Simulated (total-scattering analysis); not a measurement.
# Thermal motion in rock-salt MgO

512 atoms of rock-salt MgO were heated step by step at zero pressure. The method: classical molecular dynamics, Morse and Coulomb pair potential with partial charges (Pedone, Malavasi, Menziani, Cormack and Segre, J. Phys. Chem. B 110, 11780 (2006)). On the left stands the X-ray G(r) at four temperatures, each an average over 5.2 ps, on the right the mean square displacement along one direction. The run at 2480 K is left out, neither a sound crystal nor a full liquid.

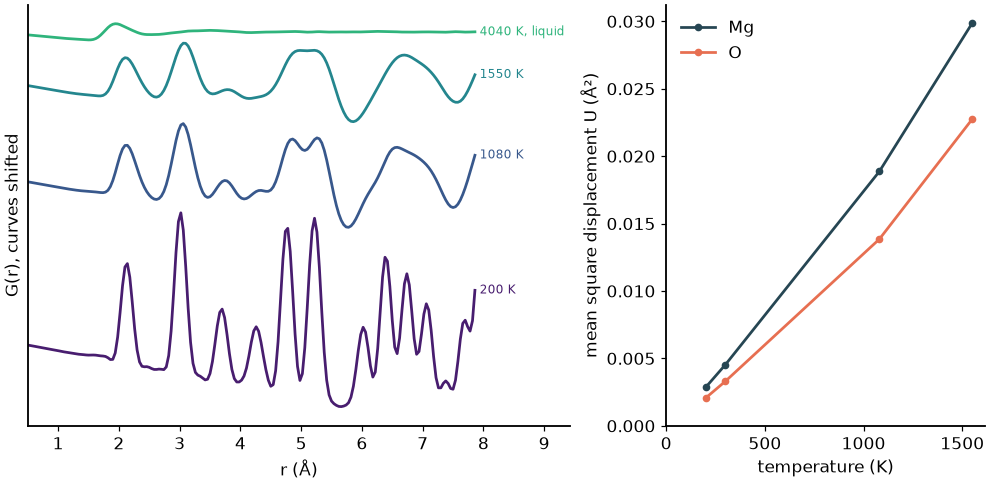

The peaks of G(r) are the distances between atoms; small ripples between them can come from the limited range of Q. Heating makes them wider and lower, since every atom swings further: U of Mg grows from 0.0029 Å² at 200 K to 0.030 Å² at 1550 K. Over that range T rises 7.8-fold and U between 10.5-fold (Mg) and 11.0-fold (O), more than in proportion, since the vibrations aren't quite harmonic. The motion is classical, so U goes to zero with the temperature; real atoms keep their zero-point motion. The crystal still holds at 1550 K, and the run at 4040 K is liquid. The melting point can't be read off from that: a small perfect crystal without a surface overheats, so it may even lie below 1550 K.

Unless a measurement is named, the values are calculated.

Run time: 2 min on 1 thread of Arm Neoverse V2, shared host (LAMMPS, dynamics of 58024 steps in all, MgO, 512 atoms).
